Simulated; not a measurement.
**Zn6GeH2O6: geometry relaxation (part 4 of 4)**

Zn6GeH2O6 (slab, 15 atoms in the cell); DFT PBE-D3(BJ), scalar-relativistic, plane waves, PAW, PAW set soft_1, no spin polarisation; cutoff 420 eV, 2×2×1 k-mesh, Fermi–Dirac smearing of 0.05 eV. The structure derives from an entry of the Crystallography Open Database. The input holds or restrains some coordinates. It belongs to a series of runs on one base structure; here: end point B relaxed.

Geometry of the input (Å; fractional positions):
```
5.6349  0.0000  0.0000
-2.8174  5.4555  0.0000
0.0000  0.0000  16.4748
Zn 0.3333  0.0000  0.0607
Zn 0.4389  0.5445  0.1078
O  0.1593  0.6520  0.0967
O  0.2649  0.1964  0.1438
Zn 0.8778  0.0889  0.1549
Zn 0.9833  0.6334  0.2021
O  0.7038  0.7409  0.1909
O  0.8093  0.2853  0.2381
Zn 0.4222  0.1778  0.2492
Zn 0.5278  0.7223  0.2963
O  0.2482  0.8298  0.2852
O  0.3538  0.3742  0.3323
Ge 0.3766  0.6421  0.4391
H  0.1956  0.4205  0.4970
H  0.5576  0.8637  0.4970
```

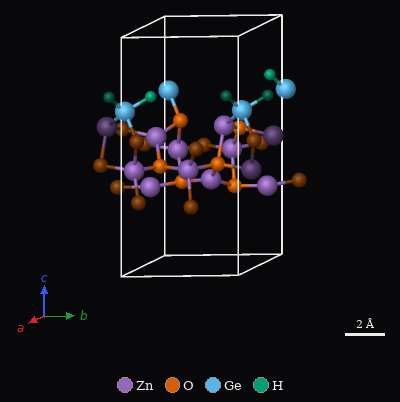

Fig. 1: The geometry at step 42 of the log (ball-and-stick view of the cell of the calculation, with the vacuum cut short, seen slightly off an axis; neighbours outside the cell are drawn fainter).

## Trajectory as extended XYZ, continued
```
15
Lattice="5.6349 0.0000 0.0000 -2.8174 5.4555 0.0000 0.0000 0.0000 16.4748" Properties=species:S:1:pos:R:3:forces:R:3 step=30 energy=-27644.42395
Zn    1.8783    0.0000    1.0000   -0.0249   0.2003   0.0437
Zn    1.0507    3.3176    1.4828    0.0131   0.0270   0.0205
O    -0.6174    3.7313    0.7067    0.0061   0.0038  -0.0071
O     1.0759    1.4231    1.6842    0.0531  -0.0715   0.0529
Zn    5.4201    0.6178    2.9664    0.0182   0.0210  -0.0267
Zn    4.0897    3.5141    2.6700    0.0178  -0.0395   0.0805
O     2.2629    4.1928    2.6254    0.0836  -0.0452   0.0060
O     4.1535    1.8587    3.4946   -0.0468  -0.0653  -0.0478
Zn    2.6117    1.0993    4.1995   -0.1678   0.0035  -0.1522
Zn    1.1088    3.8875    4.5062    0.2078   0.1437   0.0626
O    -0.4180    4.7362    3.6852    0.0853  -0.0832   0.0722
O     1.1632    1.9945    5.0104   -0.1770  -0.0636   0.0219
Ge    0.0039    0.6364    5.8218    0.0015   0.0602   0.0951
H     1.1442   -0.1223    6.6024   -0.0566   0.0714  -0.0078
H    -0.6693    1.5480    6.9210   -0.0140  -0.1614  -0.2131
15
Lattice="5.6349 0.0000 0.0000 -2.8174 5.4555 0.0000 0.0000 0.0000 16.4748" Properties=species:S:1:pos:R:3:forces:R:3 step=31 energy=-27644.54901
Zn    1.8783    0.0000    1.0000    0.0271   0.0269   0.0177
Zn    1.0725    3.3093    1.5075   -0.0333   0.0761   0.0491
O    -0.5888    3.7352    0.7155    0.0587   0.0119  -0.0101
O     1.0868    1.4092    1.7183    0.0653   0.0167   0.0678
Zn    5.4304    0.6025    2.9973   -0.0945   0.0770  -0.1272
Zn    4.1377    3.4992    2.6940    0.0512  -0.0518   0.1347
O     2.3047    4.1720    2.6331    0.0908  -0.0129  -0.0323
O     4.1114    1.8157    3.4639   -0.0462  -0.1399  -0.1116
Zn    2.5272    1.0915    4.0959   -0.1669  -0.0401  -0.1062
Zn    1.2436    3.9605    4.5646   -0.0292   0.0799  -0.0217
O    -0.3840    4.6812    3.7370    0.2260  -0.0408   0.1189
O     1.0970    1.9698    4.9660   -0.0730   0.0064  -0.1408
Ge   -0.0089    0.5838    5.7653    0.0152   0.1276   0.4366
H     1.1210   -0.0903    6.6261   -0.0815   0.0283  -0.0446
H    -0.8006    1.4723    6.7971   -0.0100  -0.1650  -0.2295
15
Lattice="5.6349 0.0000 0.0000 -2.8174 5.4555 0.0000 0.0000 0.0000 16.4748" Properties=species:S:1:pos:R:3:forces:R:3 step=33 energy=-27644.72714
Zn    1.8783    0.0000    1.0000    0.0532  -0.0116   0.0391
Zn    1.1074    3.3353    1.5612    0.0247   0.0243   0.0374
O    -0.5225    3.7491    0.7315   -0.0311   0.0315  -0.0759
O     1.1550    1.4159    1.8038    0.0680  -0.1132  -0.1055
Zn    5.3716    0.6015    2.9482    0.0182   0.0946  -0.1665
Zn    4.2221    3.4571    2.7729   -0.0704  -0.3124   0.2646
O     2.4013    4.1693    2.6167    0.1892  -0.0046   0.0436
O     3.9465    1.6802    3.2885   -0.1734   0.3753  -0.2441
Zn    2.3140    1.0162    3.8675    0.0201  -0.0714   0.1557
Zn    1.3953    4.0336    4.6291   -0.1397  -0.1228  -0.0476
O    -0.2860    4.5577    3.8336   -0.0317   0.1343  -0.0455
O     0.9051    1.8838    4.8081    0.0071  -0.2626  -0.1084
Ge   -0.0773    0.5187    5.7675    0.1273   0.3906   0.4715
H     1.0343    0.0582    6.7765   -0.1519   0.0042  -0.0954
H    -1.0622    1.4275    6.5875    0.0903  -0.1565  -0.1228
15
Lattice="5.6349 0.0000 0.0000 -2.8174 5.4555 0.0000 0.0000 0.0000 16.4748" Properties=species:S:1:pos:R:3:forces:R:3 step=35 energy=-27644.82689
Zn    1.8783    0.0000    1.0000   -0.0020   0.1721   0.0837
Zn    1.0986    3.3706    1.6010    0.1061  -0.1362  -0.0148
O    -0.4972    3.7650    0.7181   -0.0835   0.0074  -0.0268
O     1.1410    1.4259    1.7912   -0.1332  -0.1018  -0.1232
Zn    5.2754    0.6707    2.8573    0.2570   0.0657  -0.0581
Zn    4.1721    3.4365    2.8415   -0.0193  -0.0355   0.0472
O     2.3942    4.2229    2.6493   -0.0240  -0.0594   0.1213
O     3.7569    1.6481    3.0593   -0.1749   0.0870  -0.0793
Zn    2.2100    0.9445    3.8310    0.0333   0.2285   0.1458
Zn    1.3429    4.0159    4.6564    0.1257   0.0830   0.0068
O    -0.3146    4.5204    3.8623   -0.1162  -0.1887  -0.0119
O     0.7447    1.7527    4.7486   -0.1456  -0.2799   0.0782
Ge   -0.2284    0.4985    5.8446    0.0650   0.1477  -0.0509
H     0.8111    0.1058    6.9432   -0.0701   0.0857  -0.0541
H    -1.2986    1.4362    6.5108    0.1833  -0.0764  -0.0642
15
Lattice="5.6349 0.0000 0.0000 -2.8174 5.4555 0.0000 0.0000 0.0000 16.4748" Properties=species:S:1:pos:R:3:forces:R:3 step=37 energy=-27644.94634
Zn    1.8783    0.0000    1.0000   -0.0059   0.2948   0.0863
Zn    1.0792    3.3350    1.6305    0.0907  -0.1370  -0.0238
O    -0.4882    3.7792    0.7143    0.0074  -0.0450   0.1235
O     0.9731    1.3947    1.6499    0.0108   0.0663  -0.1986
Zn    5.1934    0.7255    2.7640    0.0182  -0.1294   0.1704
Zn    4.0828    3.3646    2.9342   -0.0595  -0.1368  -0.1356
O     2.3052    4.2103    2.7888   -0.0307  -0.0173  -0.1040
O     3.5279    1.5648    2.7524    0.0477   0.0610   0.1903
Zn    2.1662    0.8553    3.8607    0.1427   0.1022  -0.1747
Zn    1.3416    4.0579    4.6353    0.0569   0.2075   0.1077
O    -0.4026    4.4122    3.9738   -0.1698  -0.1076   0.0368
O     0.5616    1.5305    4.6122   -0.0841  -0.1363   0.0634
Ge   -0.3289    0.4436    5.8769   -0.0245  -0.0119  -0.0536
H     0.6555    0.2507    7.0650    0.0374  -0.0209  -0.0931
H    -1.3893    1.4650    6.3963   -0.0360   0.0108   0.0060
15
Lattice="5.6349 0.0000 0.0000 -2.8174 5.4555 0.0000 0.0000 0.0000 16.4748" Properties=species:S:1:pos:R:3:forces:R:3 step=39 energy=-27645.05844
Zn    1.8783    0.0000    1.0000    0.0203   0.1786   0.1346
Zn    1.0790    3.2462    1.5364   -0.0097  -0.0353   0.2084
O    -0.6080    3.7267    0.8571   -0.0262  -0.0429   0.0509
O     0.8370    1.3631    1.4552   -0.0677  -0.0672  -0.0925
Zn    5.2135    0.6328    2.7678    0.0223   0.0501  -0.0788
Zn    4.0392    3.2662    2.8243    0.1103   0.0953  -0.1294
O     2.2399    4.1129    2.7519    0.0438   0.1016  -0.0617
O     3.4945    1.4372    2.7311   -0.0267  -0.0418   0.0516
Zn    2.1868    0.7603    3.8959   -0.0476  -0.1192  -0.1159
Zn    1.2733    4.0833    4.5881   -0.2259   0.0468  -0.0352
O    -0.5451    4.2900    4.0440    0.1072  -0.0175   0.0726
O     0.4956    1.3862    4.5127    0.0718   0.0058  -0.0419
Ge   -0.3410    0.3642    5.8463    0.1555  -0.0816   0.0356
H     0.8052    0.1084    6.8678   -0.1221  -0.0578  -0.0029
H    -1.2816    1.4281    6.4928   -0.0053  -0.0146   0.0058
15
Lattice="5.6349 0.0000 0.0000 -2.8174 5.4555 0.0000 0.0000 0.0000 16.4748" Properties=species:S:1:pos:R:3:forces:R:3 step=40 energy=-27645.09901
Zn    1.8783    0.0000    1.0000    0.1489  -0.0391   0.1045
Zn    1.0622    3.1968    1.5271   -0.0244  -0.0275   0.1176
O    -0.6697    3.6930    0.9326    0.1022   0.2279  -0.2054
O     0.7626    1.3404    1.3338   -0.0474  -0.0424  -0.1228
Zn    5.2136    0.5943    2.7115   -0.1107   0.0351  -0.0763
Zn    4.0311    3.2179    2.7253   -0.1489  -0.0264   0.0882
O     2.2256    4.0798    2.7052    0.0257   0.0447  -0.0157
O     3.4668    1.3677    2.6812   -0.0879  -0.0166  -0.0486
Zn    2.1805    0.6719    3.8529    0.0103  -0.0889  -0.0162
Zn    1.2143    4.0583    4.5330    0.0496  -0.0207   0.0762
O    -0.5991    4.2035    4.0392    0.0414  -0.0242   0.0455
O     0.4798    1.2783    4.4439    0.0390   0.0969   0.0941
Ge   -0.3274    0.2611    5.8012    0.0615  -0.0428   0.1295
H     0.8350   -0.0683    6.7913   -0.1502   0.0031  -0.0946
H    -1.2182    1.3351    6.5196    0.0908  -0.0783  -0.0758
15
Lattice="5.6349 0.0000 0.0000 -2.8174 5.4555 0.0000 0.0000 0.0000 16.4748" Properties=species:S:1:pos:R:3:forces:R:3 step=42 energy=-27645.17015
Zn    1.8783    0.0000    1.0000    0.2149   0.1536   0.0110
Zn    0.9638    3.0732    1.5164    0.0730   0.0929  -0.0308
O    -0.7097    3.6855    0.8748   -0.1266   0.0300   0.0962
O     0.6060    1.2640    1.1458   -0.1028  -0.1817   0.0965
Zn    5.1081    0.5150    2.5659    0.0058  -0.0954   0.0082
Zn    3.9176    3.0855    2.6080   -0.0132   0.1198  -0.0523
O     2.1537    3.9919    2.6467   -0.0939  -0.0372   0.0431
O     3.3024    1.2044    2.5047   -0.0305   0.0327   0.0044
Zn    2.1001    0.4460    3.7625   -0.0149  -0.1770   0.0939
Zn    1.1327    3.8939    4.4970   -0.0270  -0.0670  -0.0927
O    -0.6901    3.9779    4.0139    0.0658   0.0236  -0.1040
O     0.4097    1.0780    4.3645    0.0116   0.0518  -0.1169
Ge   -0.3801    0.0509    5.7252    0.0024   0.1527   0.1406
H     0.7688   -0.3507    6.6885   -0.0179   0.0277  -0.0435
H    -1.2017    1.1631    6.4648    0.0538  -0.1244  -0.0520
15
Lattice="5.6349 0.0000 0.0000 -2.8174 5.4555 0.0000 0.0000 0.0000 16.4748" Properties=species:S:1:pos:R:3:forces:R:3 step=44 energy=-27645.24640
Zn    1.8783    0.0000    1.0000    0.1264  -0.1133  -0.0560
Zn    0.7690    2.8677    1.4125   -0.0889   0.1584  -0.0229
O    -0.8731    3.6280    0.8297   -0.1302   0.1880  -0.0417
O     0.3776    1.0812    0.9997    0.0153  -0.2490   0.0741
Zn    4.9420    0.3064    2.4343    0.0656  -0.0684   0.0081
Zn    3.7347    2.9186    2.4092    0.0175   0.0829   0.0587
O     1.9674    3.7846    2.5498    0.0335   0.0031   0.0164
O     3.0983    0.9943    2.3890    0.0905   0.0012   0.1104
Zn    1.9814    0.1009    3.7165   -0.1004   0.0532  -0.0277
Zn    1.0231    3.6142    4.4079    0.0226  -0.0400  -0.0870
O    -0.7941    3.6539    3.8964   -0.0826   0.0413   0.0072
O     0.2797    0.8204    4.2304    0.0711  -0.0751  -0.0183
Ge   -0.4670   -0.2102    5.6186   -0.0386   0.0065  -0.0485
H     0.7384   -0.6320    6.4947    0.0019   0.0045   0.0294
H    -1.2478    0.8682    6.4240   -0.0039   0.0068  -0.0020
15
Lattice="5.6349 0.0000 0.0000 -2.8174 5.4555 0.0000 0.0000 0.0000 16.4748" Properties=species:S:1:pos:R:3:forces:R:3 step=46 energy=-27645.28695
Zn    1.8783    0.0000    1.0000    0.0453  -0.0044   0.0433
Zn    0.5911    2.8350    1.3273    0.0114  -0.0504  -0.0208
O    -1.0264    3.6279    0.7683   -0.0691   0.0078  -0.0393
O     0.3057    0.9975    1.0180    0.0527   0.0261  -0.0175
Zn    4.8719    0.2159    2.4262    0.0279   0.0061   0.0024
Zn    3.6183    2.8978    2.3803    0.0200  -0.0128  -0.0008
O     1.8285    3.7006    2.4841    0.0195   0.0247   0.0020
O     3.0501    0.9538    2.4179   -0.0563  -0.0383  -0.0549
Zn    1.8758    0.0728    3.7055    0.0396   0.0395   0.0108
Zn    0.9117    3.5157    4.3219   -0.0259   0.0236   0.0364
O    -0.9221    3.6241    3.8564   -0.0267   0.0081   0.0131
O     0.1764    0.7660    4.2176   -0.0118   0.0052   0.0085
Ge   -0.6169   -0.2801    5.5708    0.0471  -0.0569  -0.0071
H     0.5657   -0.6803    6.4917   -0.0297  -0.0037   0.0142
H    -1.4242    0.7979    6.3474   -0.0431   0.0250   0.0104
15
Lattice="5.6349 0.0000 0.0000 -2.8174 5.4555 0.0000 0.0000 0.0000 16.4748" Properties=species:S:1:pos:R:3:forces:R:3 step=48 energy=-27645.29360
Zn    1.8783    0.0000    1.0000   -0.0074  -0.0294   0.0145
Zn    0.5450    2.8461    1.2896    0.0503   0.0006   0.0160
O    -1.0809    3.6290    0.7363   -0.0146   0.0471   0.0037
O     0.3023    1.0024    1.0173    0.0264  -0.0316  -0.0214
Zn    4.8565    0.2266    2.4149   -0.0120  -0.0097   0.0017
Zn    3.5760    2.9161    2.3652   -0.0197   0.0020  -0.0137
O     1.7791    3.7142    2.4611   -0.0119  -0.0154  -0.0035
O     3.0290    0.9630    2.4003   -0.0263   0.0048   0.0031
Zn    1.8433    0.1243    3.7052   -0.0062  -0.0008  -0.0006
Zn    0.8442    3.5331    4.2968    0.0179  -0.0006  -0.0035
O    -0.9896    3.6677    3.8432    0.0011   0.0088   0.0001
O     0.1316    0.7899    4.2205    0.0134   0.0006   0.0027
Ge   -0.6879   -0.2678    5.5516    0.0071   0.0221   0.0326
H     0.4536   -0.6514    6.5294   -0.0114   0.0019  -0.0193
H    -1.5367    0.8104    6.2934   -0.0066  -0.0005  -0.0122
15
Lattice="5.6349 0.0000 0.0000 -2.8174 5.4555 0.0000 0.0000 0.0000 16.4748" Properties=species:S:1:pos:R:3:forces:R:3 step=49 energy=-27645.29467
Zn    1.8783    0.0000    1.0000    0.0066  -0.0076   0.0029
Zn    0.5514    2.8481    1.2865    0.0113  -0.0148   0.0025
O    -1.0763    3.6316    0.7341   -0.0142   0.0170  -0.0028
O     0.3050    1.0051    1.0117    0.0073  -0.0156  -0.0192
Zn    4.8526    0.2360    2.4081   -0.0147   0.0052  -0.0010
Zn    3.5731    2.9266    2.3599    0.0095   0.0008   0.0009
O     1.7763    3.7237    2.4582    0.0046   0.0009   0.0021
O     3.0250    0.9744    2.3954   -0.0002   0.0026   0.0009
Zn    1.8377    0.1418    3.7017   -0.0115  -0.0162   0.0072
Zn    0.8399    3.5542    4.2924    0.0049  -0.0108  -0.0040
O    -0.9943    3.6843    3.8382   -0.0068   0.0168  -0.0007
O     0.1269    0.8111    4.2123    0.0034  -0.0042   0.0027
Ge   -0.6997   -0.2399    5.5440   -0.0008   0.0275   0.0023
H     0.4401   -0.6212    6.5226   -0.0077   0.0066   0.0077
H    -1.5572    0.8424    6.2706    0.0086  -0.0084  -0.0012
15
Lattice="5.6349 0.0000 0.0000 -2.8174 5.4555 0.0000 0.0000 0.0000 16.4748" Properties=species:S:1:pos:R:3:forces:R:3 step=51 energy=-27645.29560
Zn    1.8783    0.0000    1.0000    0.0161   0.0100  -0.0101
Zn    0.5532    2.8461    1.2786   -0.0211  -0.0194  -0.0073
O    -1.0762    3.6343    0.7291   -0.0010  -0.0147   0.0028
O     0.3044    1.0043    0.9979   -0.0180   0.0051  -0.0020
Zn    4.8414    0.2479    2.3942   -0.0079   0.0092  -0.0059
Zn    3.5672    2.9410    2.3540    0.0273   0.0054   0.0159
O     1.7680    3.7342    2.4507    0.0042   0.0212   0.0166
O     3.0149    0.9902    2.3901    0.0241  -0.0049  -0.0066
Zn    1.8218    0.1672    3.6979   -0.0125  -0.0232   0.0172
Zn    0.8290    3.5844    4.2840   -0.0072  -0.0127  -0.0120
O    -1.0073    3.7101    3.8333   -0.0100   0.0149  -0.0021
O     0.1119    0.8430    4.1986   -0.0021  -0.0062   0.0086
Ge   -0.7276   -0.1932    5.5337   -0.0041   0.0272  -0.0108
H     0.3981   -0.5584    6.5325    0.0175  -0.0080   0.0104
H    -1.5905    0.8947    6.2451   -0.0052  -0.0039  -0.0146
15
Lattice="5.6349 0.0000 0.0000 -2.8174 5.4555 0.0000 0.0000 0.0000 16.4748" Properties=species:S:1:pos:R:3:forces:R:3 step=53 energy=-27645.29687
Zn    1.8783    0.0000    1.0000   -0.0033   0.0163   0.0015
Zn    0.5424    2.8369    1.2719   -0.0062  -0.0010  -0.0064
O    -1.0882    3.6338    0.7337    0.0138  -0.0078   0.0122
O     0.2968    0.9980    0.9781   -0.0065   0.0105   0.0027
Zn    4.8228    0.2587    2.3737    0.0091  -0.0069  -0.0095
Zn    3.5542    2.9580    2.3628    0.0023   0.0013   0.0101
O     1.7475    3.7449    2.4453   -0.0107  -0.0001  -0.0004
O     3.0005    1.0053    2.3869   -0.0043  -0.0009  -0.0050
Zn    1.7958    0.1976    3.7002    0.0122  -0.0065  -0.0003
Zn    0.8031    3.6120    4.2720    0.0051  -0.0080  -0.0051
O    -1.0392    3.7440    3.8424   -0.0075  -0.0055   0.0021
O     0.0862    0.8869    4.1773   -0.0033   0.0043  -0.0040
Ge   -0.7811   -0.1291    5.5092    0.0114   0.0064   0.0011
H     0.3234   -0.4572    6.5472   -0.0129   0.0038  -0.0009
H    -1.6764    0.9701    6.1633    0.0008  -0.0061   0.0017
```

## Key numbers

```csv
quantity,value
outcome,converged under the restraints of the input
electrons treated,124
free energy,−27645.2969 eV
Fermi energy,−0.584 eV
final volume,506.45 Å³
"largest force (length of the vector) at the end, held atoms and coordinates included",0.020 eV/Å
hardware,"2 threads of Intel Xeon (Granite Rapids), 16 GiB of memory available, shared host"
wall time,2.4 min (CPU time 4.6 min)
peak memory,0.96 GiB
```

## Remarks

The k-point mesh may be coarse for a cell of this size, so the results may not be converged.
